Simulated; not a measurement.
# AlBeH2 (doublet): correlated methods under varied settings at distance Al1–H3 = 1.458 Å

What do other methods and options give for AlBeH2 (doublet) at this geometry, and how long do they take?

Method: the settings change from run to run; program: unnamed code, Gaussian basis.

19 further runs of the same task are left out: 14 that didn't finish, 5 set aside as unsound or not needed. Runs told in other sessions of the task aren't counted.

## 1. The system

The geometry derives from a PBE0/def2-TZVP stationary point (not a proven minimum). One bond is set to the value named and the two fragments are kept rigid.

4 atoms, charge 0, spin multiplicity 2.

Atoms are counted from 1 here; the program's logs count them from 0.

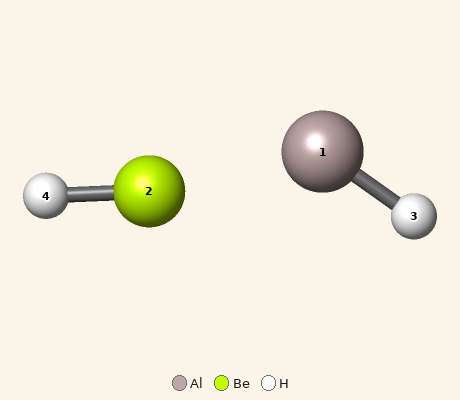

The structure; aluminium light grey, beryllium green, hydrogen white; atoms are numbered from 1 in the order of the file.

## 2. CCSD(T)/6-31G

in.yaml reads:

```yaml
crystal:
  periodic: [false, false, false]
  atoms:
    - {symbol: Al, position_ang: [0.000000, -0.084635, 0.615321]}
    - {symbol: Be, position_ang: [0.000000, 0.148119, -1.691895]}
    - {symbol: H, position_ang: [0.000000, 0.902613, 1.688217]}
    - {symbol: H, position_ang: [0.000000, 0.038610, -3.032181]}
basis:
  gaussian: {orbitals: 6-31G}
magnetization: {spin_polarized: true, initial_magnetization: 1}
hamiltonian: {xc: {name: PBE}}
correlation: {method: ccsd_t, electrons: valence, diis_vectors: 12}
scf: {lower_state_search: full}
output: {forces: true}
```

The run is started by

```
$ dft run in.yaml --threads 1 --pin off --events-out ev --progress --plain --max-ram 2393MiB
```

The program printed (excerpt; [...] marks lines left out):

```text
Functional definition: PBE
  name "PBE"
  cite "Perdew, Burke & Ernzerhof, Phys. Rev. Lett. 77, 3865 (1996) doi:10.1103/PhysRevLett.77.3865"
  parent pbe
[...]
327 factors; integrals over basis functions are off by at most 2.0e-4 eV
[...]
mean field -7022.51228706 eV, -258.0725665197 hartree, gradient 2.4e-6 eV, S^2 0.754109; 8 other end points of the search recorded, 0 dependent functions left out
5 core orbitals not correlated, not the lowest: weight in the atoms' cores, before any rotation towards them, 1.000 or more for the frozen orbitals, at most 0.000 for the correlated occupied ones
reference -7009.62016367 eV, -257.5987897238 hartree; 5, 4 occupied and 16, 17 virtual orbitals, 327 factors
second order -1.41846497 eV of doubles, -0.16278209 eV of singles
cycle   1  -1.92441103 eV  change   -3.4e-1 eV  update   5.5e-2
[...]
cycle  14  -2.09438926 eV  change   -2.8e-7 eV  update   3.0e-7
perturbative correction -0.03443361 eV, -0.0012654117 hartree
[...]
Total energy: -7011.74898654 eV, -257.6770225211 hartree
Atom 0 at     0.000000    -0.084635     0.615321 Å, force     0.000000    -1.980272    -2.005989 eV/Å
Atom 1 at     0.000000     0.148119    -1.691895 Å, force    -0.000000    -0.011210     0.031340 eV/Å
Atom 2 at     0.000000     0.902613     1.688217 Å, force    -0.000000     1.996744     2.241538 eV/Å
Atom 3 at     0.000000     0.038610    -3.032181 Å, force     0.000000    -0.005262    -0.266890 eV/Å
Dipole moment:    -0.000000     0.050533     0.080726 e Å
```

It took 3.4 s on 1 thread of Intel Xeon at 2.60GHz, shared host.

From the report: ⟨S²⟩ of the determinant 0.754 (pure doublet: 0.75); correlation -2.1288 eV; T1 0.023; largest double amplitude 0.04. The orbitals are Kohn-Sham ones, so correlation energy and T1 don't compare with those on Hartree-Fock orbitals.

## 3. MP2 on UHF/6-31G

in.yaml, as its differences from that of step 2:

```diff
@@ -10,5 +10,2 @@
 magnetization: {spin_polarized: true, initial_magnetization: 1}
-hamiltonian: {xc: {name: PBE}}
-correlation: {method: ccsd_t, electrons: valence, diis_vectors: 12}
-scf: {lower_state_search: full}
-output: {forces: true}
+correlation: {method: mp2, electrons: outside_noble_gas}
```

Same command.

The program printed:

```text
Functional definition: HF
  name "HF"
  cite "Fock, Z. Phys. 61, 126 (1930) doi:10.1007/BF01340294"
  parent pbe
  exchange = exact_x
  correlation = 0
327 factors; integrals over basis functions are off by at most 2.0e-4 eV
mean field evaluation 1: about -7008.9657 eV, gradient 6.9e0 eV
mean field evaluation 2: about -7008.9663 eV, gradient 6.9e0 eV
mean field evaluation 4: about -7009.9139 eV, gradient 6.0e-1 eV
mean field evaluation 8: about -7009.9275 eV, gradient 4.3e-3 eV
mean field evaluation 16: about -7009.1618 eV, gradient 5.4e-4 eV
mean field evaluation 32: about -7009.1608 eV, gradient 4.2e-1 eV
mean field -7009.92749977 eV, -257.6100841169 hartree, gradient 8.7e-6 eV, S^2 0.764179; 6 other end points of the search recorded, 0 dependent functions left out
6 core orbitals not correlated: weight in the atoms' cores, before any rotation towards them, 1.000 or more for the frozen orbitals, at most 0.000 for the correlated occupied ones
reference -7009.92749977 eV, -257.6100841169 hartree; 4, 3 occupied and 16, 17 virtual orbitals, 327 factors
second order -1.26724764 eV of doubles, -0.00000000 eV of singles
Total energy: -7011.19474741 eV, -257.6566546089 hartree
```

Run time: 0.3 s. Hardware: 1 thread of Intel Xeon at 2.60GHz, shared host.

From the report: ⟨S²⟩ of the determinant 0.764 (pure doublet: 0.75).

## 4. BCCD/6-31G

in.yaml, as its differences from that of step 3:

```diff
@@ -10,2 +10,4 @@
 magnetization: {spin_polarized: true, initial_magnetization: 1}
-correlation: {method: mp2, electrons: outside_noble_gas}
+hamiltonian: {xc: {name: r2SCAN}}
+correlation: {method: bccd, electrons: outside_noble_gas, diis_vectors: 1}
+output: {forces: true}
```

The command is unchanged.

The program printed (excerpt; [...] marks lines left out):

```text
Functional definition: r2SCAN
  name "r2SCAN"
  cite "Furness, Kaplan, Ning, Perdew & Sun, J. Phys. Chem. Lett. 11, 8208 (2020) doi:10.1021/acs.jpclett.0c02405"
  cite "Furness, Kaplan, Ning, Perdew & Sun, J. Phys. Chem. Lett. 11, 9248 (2020) doi:10.1021/acs.jpclett.0c03077"
  parent r2scan
[...]
327 factors; integrals over basis functions are off by at most 2.0e-4 eV
[...]
mean field -7026.17543650 eV, -258.2071847787 hartree, gradient 6.9e-6 eV, S^2 0.759475; 6 other end points of the search recorded, 0 dependent functions left out
6 core orbitals not correlated: weight in the atoms' cores, before any rotation towards them, 1.000 or more for the frozen orbitals, at most 0.000 for the correlated occupied ones
reference -7009.75902667 eV, -257.6038928447 hartree; 4, 3 occupied and 16, 17 virtual orbitals, 327 factors
second order -1.35247277 eV of doubles, -0.08000255 eV of singles
cycle   1  -1.77488619 eV  change   -3.4e-1 eV  update   5.5e-2
[...]
cycle  20  -1.95439084 eV  change   -9.3e-8 eV  update   2.8e-7
[...]
Total energy: -7011.71341750 eV, -257.6757153832 hartree
Atom 0 at     0.000000    -0.084635     0.615321 Å, force    -0.000000    -1.975968    -1.999698 eV/Å
Atom 1 at     0.000000     0.148119    -1.691895 Å, force     0.000000    -0.014877     0.028810 eV/Å
Atom 2 at     0.000000     0.902613     1.688217 Å, force     0.000000     1.992588     2.232528 eV/Å
Atom 3 at     0.000000     0.038610    -3.032181 Å, force     0.000000    -0.001743    -0.261640 eV/Å
Dipole moment:     0.000000     0.052064     0.075020 e Å
```

It took 5.5 s on 1 thread of Intel Xeon at 2.60GHz, shared host.

From the report: ⟨S²⟩ of the determinant 0.759 (pure doublet: 0.75); correlation -1.9544 eV; largest double amplitude 0.04.

## 5. CISDT/STO-3G

in.yaml reads:

```yaml
crystal:
  periodic: [false, false, false]
  atoms:
    - {symbol: Al, position_ang: [0.000000, -0.084635, 0.615321]}
    - {symbol: Be, position_ang: [0.000000, 0.148119, -1.691895]}
    - {symbol: H, position_ang: [0.000000, 0.902613, 1.688217]}
    - {symbol: H, position_ang: [0.000000, 0.038610, -3.032181]}
basis:
  gaussian: {orbitals: STO-3G}
magnetization: {spin_polarized: false, initial_magnetization: 1}
correlation: {active_space: {ras: {orbitals: [3, 1, 6], electrons: 7, max_holes: 3, max_particles: 3}, fixed_orbitals: true}}
```

The command is unchanged.

The program printed:

```text
Functional definition: HF
  name "HF"
  cite "Fock, Z. Phys. 61, 126 (1930) doi:10.1007/BF01340294"
  parent pbe
  exchange = exact_x
  correlation = 0
174 factors; integrals over basis functions are off by at most 1.8e-3 eV
mean field evaluation 1: about -6923.8450 eV, gradient 1.3e1 eV
mean field evaluation 2: about -6924.0227 eV, gradient 1.3e1 eV
mean field evaluation 4: about -6925.7491 eV, gradient 1.4e0 eV
mean field evaluation 8: about -6925.8541 eV, gradient 1.1e-1 eV
mean field evaluation 16: about -6922.8674 eV, gradient 1.3e1 eV
mean field evaluation 32: about -6925.8532 eV, gradient 8.0e-1 eV
mean field -6925.85439552 eV, -254.5204545225 hartree, gradient 1.0e-6 eV, S^2 0.750000; 4 other end points of the search recorded, 0 dependent functions left out
reference -6925.85439552 eV, -254.5204545225 hartree; 10, 9 occupied and 6, 7 virtual orbitals, 174 factors
state -6927.57466826 eV, -254.5836733799 hartree
Total energy: -6927.57466826 eV, -254.5836733799 hartree
```

Wall time 0.36 s (1 thread of Intel Xeon at 2.60GHz, shared host).

From the report: 2,640 determinants.

## 6. NEVPT4(SD)(1,5)/6-31G

in.yaml, as its differences from that of step 5:

```diff
@@ -8,4 +8,4 @@
 basis:
-  gaussian: {orbitals: STO-3G}
+  gaussian: {orbitals: 6-31G}
 magnetization: {spin_polarized: false, initial_magnetization: 1}
-correlation: {active_space: {ras: {orbitals: [3, 1, 6], electrons: 7, max_holes: 3, max_particles: 3}, fixed_orbitals: true}}
+correlation: {method: fic_nevpt4_sd, electrons: valence, active_space: {window: {electrons: 1, orbitals: 5}, states: [{multiplicity: 2, weights: [0.5, 1, 1, 1]}]}}
```

The command is unchanged.

The program printed (excerpt; [...] marks lines left out):

```text
Functional definition: HF
  name "HF"
  cite "Fock, Z. Phys. 61, 126 (1930) doi:10.1007/BF01340294"
  parent pbe
[...]
541 factors; integrals over basis functions are off by at most 2.6e-7 eV
[...]
mean field -7009.88693563 eV, -257.6085934123 hartree, gradient 1.4e-6 eV, S^2 0.750000; 6 other end points of the search recorded, 0 dependent functions left out
reference -7009.88693563 eV, -257.6085934123 hartree; 10, 9 occupied and 16, 17 virtual orbitals, 541 factors
state -7009.67692413 eV, -257.6008756323 hartree
state -7009.01623549 eV, -257.5765957724 hartree
state -7006.38081966 eV, -257.4797460269 hartree
state -7005.50083586 eV, -257.4474072188 hartree
state -7009.67692413 eV, -257.6008756323 hartree; corrected -7011.73386884 eV, -257.6764669560 hartree
state -7009.01623549 eV, -257.5765957724 hartree; corrected -7011.09191489 eV, -257.6528755836 hartree
state -7006.38081966 eV, -257.4797460269 hartree; corrected -7008.68185865 eV, -257.5643076503 hartree
state -7005.50083586 eV, -257.4474072188 hartree; corrected -7007.94681418 eV, -257.5372952643 hartree
WARN: 1 active orbitals are nearly empty or full. The corrections depend on them more than the energy does, and are more stable in an active space without them
Total energy: -7009.59643490 eV, -257.5979177075 hartree
```

Run time: 1.3 s. Hardware: 1 thread of Intel Xeon at 2.60GHz, shared host.

From the report: 3 determinants; active occupations (of the averaged states) 0.29, 0.29, 0.29, 0.14, 0.00. The report marks this result as in doubt.

## 7. BCCD(T) on UHF/6-31G

in.yaml reads:

```yaml
crystal:
  periodic: [false, false, false]
  atoms:
    - {symbol: Al, position_ang: [0.000000, -0.084635, 0.615321]}
    - {symbol: Be, position_ang: [0.000000, 0.148119, -1.691895]}
    - {symbol: H, position_ang: [0.000000, 0.902613, 1.688217]}
    - {symbol: H, position_ang: [0.000000, 0.038610, -3.032181]}
basis:
  gaussian: {orbitals: 6-31G}
magnetization: {spin_polarized: true, initial_magnetization: 1}
correlation: {method: bccd_t, electrons: all}
output: {forces: true}
```

Launched as before.

The program printed (excerpt; [...] marks lines left out):

```text
Functional definition: HF
  name "HF"
  cite "Fock, Z. Phys. 61, 126 (1930) doi:10.1007/BF01340294"
  parent pbe
[...]
327 factors; integrals over basis functions are off by at most 2.0e-4 eV
[...]
mean field -7009.92749977 eV, -257.6100841169 hartree, gradient 8.7e-6 eV, S^2 0.764179; 8 other end points of the search recorded, 0 dependent functions left out
determinant -7009.92749977 eV, -257.6100841169 hartree, with singles and doubles -7011.86642537 eV, -257.6813383186 hartree
determinant -7009.16175426 eV, -257.5819434885 hartree, with singles and doubles -7011.23618625 eV, -257.6581774580 hartree
determinant -7006.52163258 eV, -257.4849208065 hartree, with singles and doubles -7008.85036169 eV, -257.5705000227 hartree
determinant -7006.50127116 eV, -257.4841725382 hartree, with singles and doubles -7008.84170705 eV, -257.5701819705 hartree
reference -7009.92749977 eV, -257.6100841169 hartree; 10, 9 occupied and 16, 17 virtual orbitals, 327 factors
second order -1.38286498 eV of doubles, -0.00000000 eV of singles
cycle   1  -1.93871113 eV  change    2.1e-4 eV  update   3.4e-3
[...]
cycle  12  -1.93742524 eV  change   -4.9e-8 eV  update   1.5e-7
perturbative correction -0.03612623 eV, -0.0013276146 hartree
[...]
Total energy: -7011.90105124 eV, -257.6826107959 hartree
Atom 0 at     0.000000    -0.084635     0.615321 Å, force     0.000000    -1.978869    -2.020392 eV/Å
Atom 1 at     0.000000     0.148119    -1.691895 Å, force     0.000000    -0.017878     0.041560 eV/Å
Atom 2 at     0.000000     0.902613     1.688217 Å, force    -0.000000     1.998956     2.245856 eV/Å
Atom 3 at     0.000000     0.038610    -3.032181 Å, force    -0.000000    -0.002209    -0.267024 eV/Å
Dipole moment:     0.000000     0.050981     0.080347 e Å
```

It took 2.9 s on 1 thread of Intel Xeon at 2.60GHz, shared host.

From the report: ⟨S²⟩ of the determinant 0.764 (pure doublet: 0.75); correlation -1.9736 eV; largest double amplitude 0.04.

## 8. CASSCF(1,5)/6-31G

in.yaml, as its differences from that of step 7:

```diff
@@ -9,4 +9,4 @@
   gaussian: {orbitals: 6-31G}
-magnetization: {spin_polarized: true, initial_magnetization: 1}
-correlation: {method: bccd_t, electrons: all}
-output: {forces: true}
+magnetization: {spin_polarized: false, initial_magnetization: 1}
+correlation: {active_space: {window: {electrons: 1, orbitals: 5}, states: [{multiplicity: 2, weights: [1, 0.5, 1]}]}}
+accuracy: high
```

Same command.

The program printed:

```text
Functional definition: HF
  name "HF"
  cite "Fock, Z. Phys. 61, 126 (1930) doi:10.1007/BF01340294"
  parent pbe
  exchange = exact_x
  correlation = 0
580 factors; integrals over basis functions are off by at most 3.5e-9 eV
mean field evaluation 1: about -7008.9805 eV, gradient 9.0e0 eV
mean field evaluation 2: about -7008.9806 eV, gradient 8.9e0 eV
mean field evaluation 4: about -7009.8797 eV, gradient 5.0e-1 eV
mean field evaluation 8: about -7009.8869 eV, gradient 3.9e-3 eV
mean field evaluation 16: about -7009.1100 eV, gradient 5.4e-2 eV
mean field evaluation 32: about -7009.8865 eV, gradient 1.5e-1 eV
mean field -7009.88693566 eV, -257.6085934134 hartree, gradient 8.6e-8 eV, S^2 0.750000; 6 other end points of the search recorded, 0 dependent functions left out
reference -7009.88693566 eV, -257.6085934134 hartree; 10, 9 occupied and 16, 17 virtual orbitals, 580 factors
state -7009.75827340 eV, -257.6038651625 hartree
state -7009.07167441 eV, -257.5786331152 hartree
state -7006.31085695 eV, -257.4771749448 hartree
Total energy: -7008.24198702 eV, -257.5481426660 hartree
```

Wall time 0.72 s (1 thread of Intel Xeon at 2.60GHz, shared host).

From the report: 5 determinants; active occupations (of the averaged states) 0.40, 0.40, 0.20, 0.00, 0.00.

## 9. MRCISD+Q(3,7)/6-31G

in.yaml, as its differences from that of step 8:

```diff
@@ -10,3 +10,2 @@
 magnetization: {spin_polarized: false, initial_magnetization: 1}
-correlation: {active_space: {window: {electrons: 1, orbitals: 5}, states: [{multiplicity: 2, weights: [1, 0.5, 1]}]}}
-accuracy: high
+correlation: {method: fic_mrcisd_q, electrons: outside_noble_gas, active_space: {window: {electrons: 3, orbitals: 7}}}
```

Same command.

The program printed (excerpt; [...] marks lines left out):

```text
Functional definition: HF
  name "HF"
  cite "Fock, Z. Phys. 61, 126 (1930) doi:10.1007/BF01340294"
  parent pbe
[...]
327 factors; integrals over basis functions are off by at most 2.0e-4 eV
[...]
mean field -7009.88686401 eV, -257.6085907804 hartree, gradient 1.3e-6 eV, S^2 0.750000; 6 other end points of the search recorded, 0 dependent functions left out
reference -7009.88686401 eV, -257.6085907804 hartree; 10, 9 occupied and 16, 17 virtual orbitals, 327 factors
state -7010.45344143 eV, -257.6294121165 hartree
contracted CI cycle   1: correlation 0.00000000 eV, 0.0000000000 hartree, residual 7.25e0 eV
contracted CI cycle   2: correlation -1.23652704 eV, -0.0454415304 hartree, residual 1.27e0 eV
contracted CI cycle   3: correlation -1.28910085 eV, -0.0473735824 hartree, residual 4.25e-1 eV
contracted CI cycle   4: correlation -1.29431192 eV, -0.0475650857 hartree, residual 1.45e-1 eV
contracted CI cycle   5: correlation -1.29494129 eV, -0.0475882147 hartree, residual 4.83e-2 eV
contracted CI cycle   6: correlation -1.29501202 eV, -0.0475908139 hartree, residual 1.56e-2 eV
contracted CI cycle   7: correlation -1.29501948 eV, -0.0475910880 hartree, residual 5.25e-3 eV
contracted CI cycle   8: correlation -1.29502027 eV, -0.0475911172 hartree, residual 1.78e-3 eV
contracted CI cycle   9: correlation -1.29502037 eV, -0.0475911207 hartree, residual 6.06e-4 eV
state -7010.45344143 eV, -257.6294121165 hartree; corrected -7011.80386653 eV, -257.6790393236 hartree
Total energy: -7011.80386653 eV, -257.6790393236 hartree
```

Wall time 1.9 s (1 thread of Intel Xeon at 2.60GHz, shared host).

From the report: 96 determinants; active occupations 1.95, 1.00, 0.02, 0.02, 0.01, 0.00, 0.00.

## 10. NEVPT4(SD)(3,4)/6-31G

in.yaml, as its differences from that of step 9:

```diff
@@ -10,2 +10,5 @@
 magnetization: {spin_polarized: false, initial_magnetization: 1}
-correlation: {method: fic_mrcisd_q, electrons: outside_noble_gas, active_space: {window: {electrons: 3, orbitals: 7}}}
+hamiltonian: {pseudopotentials: {relativity: none}}
+correlation: {method: fic_nevpt4_sd, electrons: outside_noble_gas, active_space: {window: {electrons: 3, orbitals: 4}}}
+accuracy: high
+scf: {lower_state_search: off}
```

Same command.

The program printed (excerpt; [...] marks lines left out):

```text
Functional definition: HF
  name "HF"
  cite "Fock, Z. Phys. 61, 126 (1930) doi:10.1007/BF01340294"
  parent pbe
[...]
580 factors; integrals over basis functions are off by at most 3.5e-9 eV
[...]
mean field -7009.88693566 eV, -257.6085934134 hartree, gradient 8.6e-8 eV, S^2 0.750000; 0 other end points of the search recorded, 0 dependent functions left out
reference -7009.88693566 eV, -257.6085934134 hartree; 10, 9 occupied and 16, 17 virtual orbitals, 580 factors
state -7010.23173706 eV, -257.6212646311 hartree
state -7010.23173706 eV, -257.6212646311 hartree; corrected -7011.69827094 eV, -257.6751587571 hartree
Total energy: -7011.69827094 eV, -257.6751587571 hartree
Checks for a lower state left out: stability, starts, cluster_reference, orbital_swaps, neighbouring_geometries, increment
```

Run time: 0.78 s. Hardware: 1 thread of Intel Xeon at 2.60GHz, shared host.

From the report: 24 determinants; active occupations 1.97, 1.00, 0.02, 0.02.

## 11. All runs side by side

Where basis and cores are those of an earlier FCI/6-31G run (-7011.8046 eV), and the records show the same count of frozen orbitals and kind of state, the miss against it is given; a blank cell means that this couldn't be shown. † marks a result that the program doubts.

```tsv
level	correlated	functions	energy (eV)	from FCI (meV)	time
CCSD(T)/6-31G (on PBE orbitals)	valence	26	-7011.7490		3.4 s
MP2 on UHF/6-31G	outside noble gas	26	-7011.1947	609.9	0.3 s
BCCD/6-31G (on r2SCAN orbitals)	outside noble gas	26	-7011.7134	91.2	5.5 s
CISDT/STO-3G	outside noble gas	16	-6927.5747		0.36 s
NEVPT4(SD)(1,5)/6-31G (mean of several states) †	valence	26	-7009.5964		1.3 s
BCCD(T) on UHF/6-31G	all	26	-7011.9011		2.9 s
CASSCF(1,5)/6-31G (mean of several states)		26	-7008.2420		0.72 s
MRCISD+Q(3,7)/6-31G	outside noble gas	26	-7011.8039	0.8	1.9 s
NEVPT4(SD)(3,4)/6-31G	outside noble gas	26	-7011.6983		0.78 s
```

## 12. What came out

| quantity | value |
| --- | --- |
| runs | 9 |
| quickest | MP2 on UHF/6-31G, 0.3 s |
| slowest | BCCD/6-31G (on r2SCAN orbitals), 5.5 s |

**Reading.** Total energies in different bases, with other cores or another treatment of relativity can't be set against each other. BCCD/6-31G (on r2SCAN orbitals) took 18 times as long as MP2 on UHF/6-31G; the jobs differ in more than the method. Among the correlated runs with a miss given, it spans +1 to +610 meV. Cores frozen from Kohn-Sham orbitals shift the total energy.
